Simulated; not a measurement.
## solid Br2 (Cmce) as a reference phase

Aim: the relaxed structure and energy per atom of solid Br2 (Cmce), a reference for formation energies.

Main program and level: unnamed code; plane-wave PAW DFT, r2SCAN; relaxation of a reference phase for chemical potentials; PAW set soft_1.

**1. Starting point**

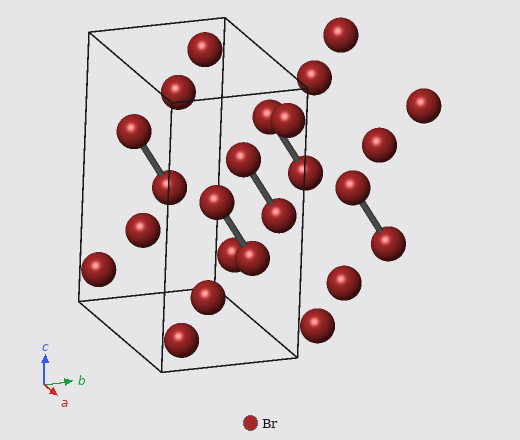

The starting structure, seen slightly off an axis (bromine red). 1×2×1 cells are drawn. This picture shows the conventional cell, with its axes. Bonds to atoms that aren't drawn are left out. Some periodic images of atoms are drawn too.

**2. Reference phase**

Cell and atoms are relaxed together, until forces and stress fall under their thresholds.

File r2scan/input.yaml:

```yaml
crystal:
  lattice:
    - [3.2836, -2.2339, 0.0]
    - [3.2836, 2.2339, 0.0]
    - [0.0, 0.0, 8.6938]
  atoms:
    - { symbol: Br, position: [0.861, 0.139, 0.1114] }
    - { symbol: Br, position: [0.639, 0.361, 0.6114] }
    - { symbol: Br, position: [0.139, 0.861, 0.8886] }
    - { symbol: Br, position: [0.361, 0.639, 0.3886] }
basis:
  ecutwfc: 500
  xc_grid: 2
hamiltonian:
  xc: r2scan
  pseudopotentials: { kind: paw, paw: { folder: soft_1 } }
kpoints:
  mp_grid: { grid: [7, 7, 3] }
scf:
  occupations: { method: fermi_dirac, width: 0.01 }
  max_iter: 150
output:
  forces: true
  stress: true
relax:
  f_tol: 0.01
  max_steps: 60
  cell: {}
checkpoint:
  write: "../r2scan.run"
  compress: false
  write_wavefunctions: false
  write_every: 100000
```

Run with:

```console
dft run input.yaml --threads 2 --pin off --max-ram 7536MiB --backend cpu --events-out ev --progress --plain --runs-dir out
```

Numbers of over 12 decimals in the logs are rounded to 6 here.

Output:

```text
[... repeated set-up lines and file paths are left out, and long positions are rounded to six places ...]
Engine: dft, aarch64-unknown-linux-gnu
Pseudopotentials: kind: paw
Pseudopotential: Br, paw, valence charge 7, recommended cutoff 500 eV (meta_gga), soft_1/Br.paw
Functional definition: r2SCAN
  parameter k0 = 0.174
  parameter k1 = 0.065
  parameter a1 = 4.9479
  exchange = r2scan_x(k0 = k0, k1 = k1, a1 = a1)
  correlation = r2scan_c
Crystal: 4 atoms, lattice volume = 127.542 Å³
Basis set: ecut = 500 eV, 3233 PW (Γ), exchange–correlation on 60×60×128 points (8 copies of the dense FFT grid, shifted against one another)
Bands: 18, of which v1, the nominal top of the filled ones, is band 14 counted from 1 (13 counted from 0)
Symmetry: 8 space group operations
Space group: Cmce (ITA 64), of the structure as read, at distance tolerance 5.0e-5 Å
k-points: 32 of 147
Non-local potential: Br, projectors of the file, l = 0: 2, l = 1: 2, l = 2: 2
PAW form: soft (Blöchl's): semilocal exchange-correlation on the pseudo side does not see the compensation charge
PAW frozen core: Br, regenerated for the run's functional (the file was generated under x = pbe(κ = 0.804, μ = 0.219515), c = pbe(β = 0.066725))
PAW one-centre angular grid: Br, 302 points (default); XC on 160 Gauss nodes
Initial density: superposition of atomic densities (chi_scale 0.1, normalization cell)
Initial wavefunctions: pseudopotential atomic-orbital guess
Functional: x = r2scan, c = r2scan; τ floored in thin density (d = 2e-4 eV/Å³)
SCF iter   1: F=—  HF=-11171.729105 eV  |F-HF|=—  |Δ(HF+E_count)|=         —  Δρ=3.71e-2  dr2=1.17e0  dr2_τ=2.68e-2  ethr=3.10e-3  ⟨swp⟩=7.0  Hψ=3201  notcnv=0
preconditioner: auto → Resta (q_TF=auto, 2.119 Å⁻¹)  ε∞=3.4  [insulator: Δε(μ)=2.314 eV  Ē_g=11.240 eV  σ=0.010 eV  W_gap=1.00  n_scr=22 (ndim 8)  ℏωp=17.4 eV  f_vac=0.001  D(μ)=0.00/eV (n_scr^D=0)  ε∞_Penn≈3.4]
SCF iter   2: F=—  HF=-11171.497725 eV  |F-HF|=—  |Δ(HF+E_count)|=   2.31e-1  Δρ=1.95e-2  dr2=3.30e-1  dr2_τ=1.89e-2  ethr=3.10e-3  ⟨swp⟩=2.0  Hψ=960  notcnv=0
SCF iter   3: F=—  HF=-11171.420789 eV  |F-HF|=—  |Δ(HF+E_count)|=   7.69e-2  Δρ=1.42e-3  dr2=1.91e-3  dr2_τ=1.87e-4  ethr=1.18e-3  ⟨swp⟩=3.0  Hψ=1142  notcnv=0
SCF iter   4: F=—  HF=-11171.422046 eV  |F-HF|=—  |Δ(HF+E_count)|=   1.26e-3  Δρ=4.06e-4  dr2=2.36e-4  dr2_τ=4.87e-6  ethr=6.83e-6  ⟨swp⟩=2.0  Hψ=1405  notcnv=0
SCF iter   5: F=—  HF=-11171.422271 eV  |F-HF|=—  |Δ(HF+E_count)|=   2.25e-4  Δρ=5.41e-5  dr2=3.76e-6  dr2_τ=2.65e-7  ethr=8.44e-7  ⟨swp⟩=2.0  Hψ=1034  notcnv=0
SCF iter   6: F=—  HF=-11171.422276 eV  |F-HF|=—  |Δ(HF+E_count)|=   5.14e-6  Δρ=7.97e-6  dr2=9.86e-8  dr2_τ=1.41e-8  ethr=3.57e-10  ⟨swp⟩=4.1  Hψ=2691  notcnv=0
SCF iter   7: F=-11171.422276 eV  HF=-11171.422276 eV  |F-HF|=3.87e-9  |Δ(HF+E_count)|=   8.73e-8  Δρ=1.49e-6  dr2=2.73e-9  dr2_τ=3.31e-10  ethr=3.52e-10  ⟨swp⟩=3.0  Hψ=2161  notcnv=0
SCF 1 converged in 7 iterations: F = -11171.422276 eV  dr2 = 2.73e-9
  greatest PAW one-centre occupation: 0.929 electrons in one spin orbital (limit 2), on the Br atom at site 3 (counted from 0), in its partial waves of l = 0
relax step   1: F+E_penalty+E_count = -11171.42227622 eV  Δ(F+E_penalty+E_count) = +0.000e0 eV  max|allowed force component| = 4.296e-1 eV/Å  Δτ_max = 0.0000 Å  P = +1.060 GPa  Ω = 127.542 Å³  (7 SCF iters, dr2 threshold 1.00e-7 eV, accepted)
[... the SCF cycles and remarks between the steps are left out from here to the last step ...]
relax step   2: F+E_penalty+E_count = -11171.45863945 eV  Δ(F+E_penalty+E_count) = -3.636e-2 eV  max|allowed force component| = 8.575e-2 eV/Å  Δτ_max = 0.0396 Å  P = +0.327 GPa  Ω = 129.600 Å³  energy of the carried Pulay correction = -2.149e-4 eV  (5 SCF iters, dr2 threshold 4.00e-7 eV, accepted)
relax step   3: F+E_penalty+E_count = -11171.46929850 eV  Δ(F+E_penalty+E_count) = -1.066e-2 eV  max|allowed force component| = 3.472e-2 eV/Å  Δτ_max = 0.0173 Å  P = -0.173 GPa  Ω = 131.783 Å³  energy of the carried Pulay correction = -4.392e-4 eV  (5 SCF iters, dr2 threshold 4.00e-7 eV, accepted)
relax step   4: F+E_penalty+E_count = -11171.47314376 eV  Δ(F+E_penalty+E_count) = -3.845e-3 eV  max|allowed force component| = 4.673e-2 eV/Å  Δτ_max = 0.0034 Å  P = +0.141 GPa  Ω = 132.630 Å³  energy of the carried Pulay correction = -5.251e-4 eV  (5 SCF iters, dr2 threshold 4.00e-7 eV, accepted)
relax step   5: F+E_penalty+E_count = -11171.47515882 eV  Δ(F+E_penalty+E_count) = -2.015e-3 eV  max|allowed force component| = 1.168e-2 eV/Å  Δτ_max = 0.0108 Å  P = -0.001 GPa  Ω = 132.631 Å³  energy of the carried Pulay correction = -5.252e-4 eV  (4 SCF iters, dr2 threshold 4.00e-7 eV, accepted)
relax step   6: F+E_penalty+E_count = -11171.47669560 eV  Δ(F+E_penalty+E_count) = -1.537e-3 eV  max|allowed force component| = 1.955e-2 eV/Å  Δτ_max = 0.0256 Å  P = +0.031 GPa  Ω = 132.341 Å³  energy of the carried Pulay correction = -4.959e-4 eV  (6 SCF iters, dr2 threshold 3.60e-8 eV, accepted)
relax step   7: F+E_penalty+E_count = -11171.47697329 eV  Δ(F+E_penalty+E_count) = -2.777e-4 eV  max|allowed force component| = 3.339e-3 eV/Å  Δτ_max = 0.0089 Å  P = +0.007 GPa  Ω = 132.320 Å³  energy of the carried Pulay correction = -4.938e-4 eV  (5 SCF iters, dr2 threshold 2.39e-8 eV, accepted)
Basis set: ecut = 500 eV, 3365 PW (Γ), exchange–correlation on 64×64×128 points (8 copies of the dense FFT grid, shifted against one another)
Initial wavefunctions: pseudopotential atomic-orbital guess (no wavefunctions were taken with the density)
iter 1 solved again at ethr=1.47e-7 eV; its pass at ethr=3.10e-3 eV (dr2=4.11e-5 eV) is discarded
SCF iter   1: F=—  HF=-11171.477556 eV  |F-HF|=—  |Δ(HF+E_count)|=         —  Δρ=6.57e-5  dr2=4.46e-7  dr2_τ=2.07e-6  ethr=1.47e-7  ⟨swp⟩=3.6  Hψ=5159  notcnv=0
SCF iter   2: F=—  HF=-11171.477562 eV  |F-HF|=—  |Δ(HF+E_count)|=   5.83e-6  Δρ=3.42e-5  dr2=1.21e-7  dr2_τ=2.99e-7  ethr=1.59e-9  ⟨swp⟩=2.0  Hψ=1024  notcnv=0
SCF iter   3: F=—  HF=-11171.477563 eV  |F-HF|=—  |Δ(HF+E_count)|=   1.30e-6  Δρ=7.36e-7  dr2=3.14e-10  dr2_τ=1.29e-10  ethr=4.34e-10  ⟨swp⟩=2.0  Hψ=1024  notcnv=0
SCF iter   4: F=—  HF=-11171.477563 eV  |F-HF|=—  |Δ(HF+E_count)|=   2.94e-9  Δρ=2.70e-7  dr2=4.69e-11  dr2_τ=1.44e-11  ethr=1.00e-12  ⟨swp⟩=5.0  Hψ=2496  notcnv=0
SCF iter   5: F=-11171.477563 eV  HF=-11171.477563 eV  |F-HF|=5.46e-12  |Δ(HF+E_count)|=  1.66e-10  Δρ=3.53e-8  dr2=1.92e-12  dr2_τ=1.78e-13  ethr=1.00e-12  ⟨swp⟩=4.0  Hψ=2048  notcnv=0
SCF 8 converged in 5 iterations: F = -11171.477563 eV  dr2 = 1.92e-12
relax step   8: F+E_penalty+E_count = -11171.47756322 eV  Δ(F+E_penalty+E_count) = -5.899e-4 eV  max|allowed force component| = 3.333e-3 eV/Å  Δτ_max = 0.0000 Å  P = +0.008 GPa  Ω = 132.320 Å³  stress off target by 2.30e-2 GPa  SCF on the basis re-selected at this cell (its energy is not comparable with the rows above)  (5 SCF iters)
basis re-selected at this cell: Δ(F+E_penalty+E_count) = -5.899e-4 eV, ΔP = +0.001 GPa vs the last step (what re-selecting the basis moved, of the pressure what is left beyond the Pulay correction that the steps carried, after the strain that the cell walked [...]
SCF converged after 5 iterations
Free energy (F): -11171.477563 eV
Harris-Foulkes:  -11171.477563 eV  (|F-HF|=5.46e-12)
Internal energy: -11171.477563 eV  (E = F + TS)
E sigma→0 (E₀):  -11171.477563 eV
Fermi energy:    2.341879 eV
--- Per-component energies (eV) ---
  E_band       = -120.971830
  E_kinetic    = 520.638878
  E_local      = -842.987929  (includes V_loc(G=0)·N_el)
  E_nonlocal   = 206.111090
  E_hartree    = 231.021226
  E_xc         = -729.222504
  E_vxc        = -470.196064  (∫ρ·V_xc dr)
  E_paw        = -9347.184188  (= ΣΔE_a)
  E_vpaw       = -19.526408  (= ΣTr[D̂ρ^β])
  E_aug_tail   = -0.000004  (compensation charges beyond the density's cutoff)
  E_vtau       = 22.946147  (kinetic-family band-sum trace: ∫τ·v_τ [+ j·A + Jᵃ·Aᵃ] dr)
  E_ewald      = -1209.221359
  E_core_change = -0.632773  (= ΣΔE_core)
  E_smearing   = -0.000000  (= −TS)
  E_closure    = 0.000000  (closes the sum)
  Σ components = -11171.477563   (vs F -11171.477563, Δ=0.00e0)
--- Forces (eV/Å), atoms counted from 1 ---
  atom   1  Br    -0.00000000     0.00260133     0.00333257
  atom   2  Br     0.00000000    -0.00260133     0.00333257
  atom   3  Br     0.00000000    -0.00260133    -0.00333257
  atom   4  Br    -0.00000000     0.00260133    -0.00333257
  max |Σ_I F_I| component: 1.73e-18 eV/Å
--- Stress (GPa, compression-positive) ---
       -0.004274       0.000000       0.000000
        0.000000       0.003939       0.000000
        0.000000       0.000000       0.022984
  P = ⅓ Tr σ = 0.0075 GPa (0.075 kbar)
--- Relaxed structure (7 steps of the walk, 7 accepted, 1 SCFs on fresh bases) ---
  F+E_penalty+E_count = -11171.47756322 eV   max|allowed force component| = 3.333e-3 eV/Å   (the final SCF, on the basis selected at the relaxed cell)
  cell:  # Å, volume = 132.3201 Å³
    - [3.556961, -2.123328, 0]
    - [3.556961, 2.123328, 0]
    - [0, 0, 8.759909]
  atoms:
    - { symbol: Br, position: [0.860058, 0.139942, 0.115915] }
    - { symbol: Br, position: [0.639942, 0.360058, 0.615915] }
    - { symbol: Br, position: [0.139942, 0.860058, 0.884085] }
    - { symbol: Br, position: [0.360058, 0.639942, 0.384085] }
```

Elapsed: 37 s, on 2 threads of Arm Neoverse V2, shared host; peak memory 0.43 GiB.

Step by step:

```csv
step,energy less that of the first step (eV),largest force component (eV/Å),pressure (GPa),volume (Å³)
1,0.0000,0.4296,1.06,127.54
2,-0.0364,0.0857,0.33,129.60
3,-0.0470,0.0347,-0.17,131.78
4,-0.0509,0.0467,0.14,132.63
5,-0.0529,0.0117,0.00,132.63
6,-0.0544,0.0196,0.03,132.34
7,-0.0547,0.0033,0.01,132.32
8*,-0.0553,0.0033,0.01,132.32
```

Relaxation steps marked * repeat the geometry before them on a plane-wave basis chosen anew for their cell, so energy and pressure can jump there.

The run keeps the 8 symmetry operations that it works with, so distortions that break them were not tested.

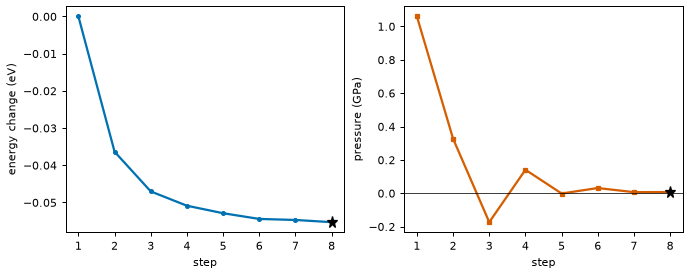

Energy and pressure along the relaxation. Stars mark steps on a basis chosen anew.

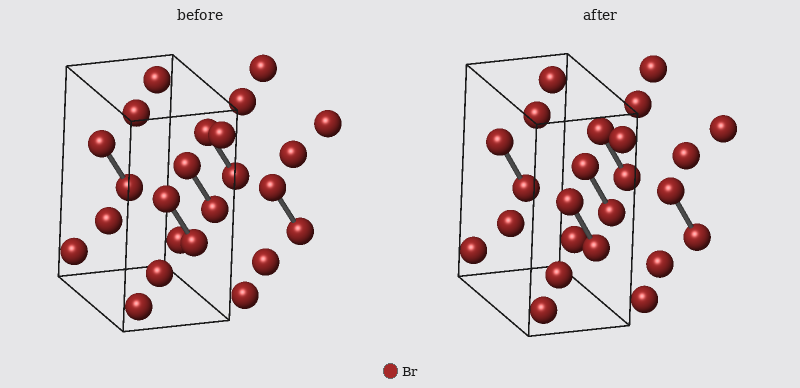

The structure before and after the relaxation, drawn at the same scale. Bonds to atoms that aren't drawn are left out.

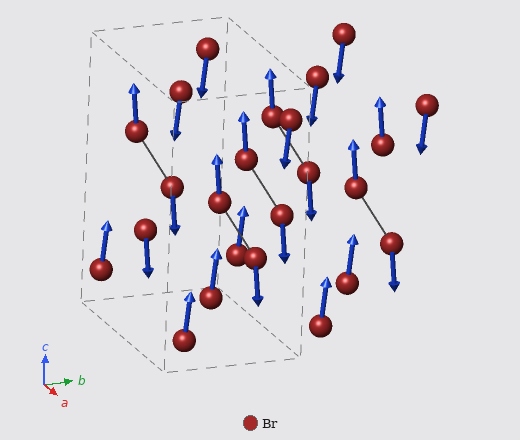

Displacements in the relaxation, exaggerated, measured against the changing cell; the longest in the cell stands for 0.04 Å. Bonds to atoms that aren't drawn are left out. 1×2×1 conventional cells are drawn. Some periodic images of atoms are drawn too.

```csv
"conventional cell, symmetrised",before,after,change
a (Å),6.567,7.114,+8.3 %
b (Å),4.468,4.247,-4.9 %
c (Å),8.694,8.760,+0.8 %
volume (Å³/atom),31.89,33.08,+3.7 %
```

The atoms that moved most (Å, as changes of fractional coordinates times the final cell):

```csv
atom,dx,dy,dz,length
Br1,0.000,0.004,0.040,0.040
Br4,0.000,0.004,-0.040,0.040
Br3,0.000,-0.004,-0.040,0.040
Br2,0.000,-0.004,0.040,0.040
```

Final coordinates:

```cif
data_structure
_symmetry_space_group_name_H-M 'P 1'
_symmetry_Int_Tables_number 1
_cell_length_a 4.1425
_cell_length_b 4.1425
_cell_length_c 8.7599
_cell_angle_alpha 90.000
_cell_angle_beta 90.000
_cell_angle_gamma 61.670
_cell_volume 132.32
loop_
_atom_site_label
_atom_site_type_symbol
_atom_site_fract_x
_atom_site_fract_y
_atom_site_fract_z
_atom_site_occupancy
Br1 Br 0.86006 0.13994 0.11591 1
Br2 Br 0.63994 0.36006 0.61591 1
Br3 Br 0.13994 0.86006 0.88409 1
Br4 Br 0.36006 0.63994 0.38409 1
```

Numbers from this step:

```yaml
energy_per_atom_on_the_program_s_zero: -2792.8694 eV
```

The relaxation ends with a largest force component of 0.0033 eV/Å and a pressure of 0.01 GPa.

**3. Summary of results**

```yaml
volume_per_atom_start_and_end: 31.89 and 33.08 Å³
cell_vectors_at_the_end_lengths: 4.143, 4.143, 8.760 Å
```

What this shows: The cell grew by 3.7 % in volume. First to last step the energy falls by 0.055 eV, across changes of basis; the largest move, 0.040 Å, is that of Br1 and 3 other atoms alike. The energy per atom is on the program's own zero and has a meaning only in differences between runs alike.

[Logs are printed without paths, hosts, clocks, repeated set-up lines and the standing remarks that a program may print on its own settings, such as how far it seeks lower states.]

[Elemental Th, Pa, Ac and Ra were run at their measured lattice, without relaxation.]

[Hosts, paths, dates, database ids (printed as entryN), source tags and the programs' standing remarks are cut or masked in the printed files.]
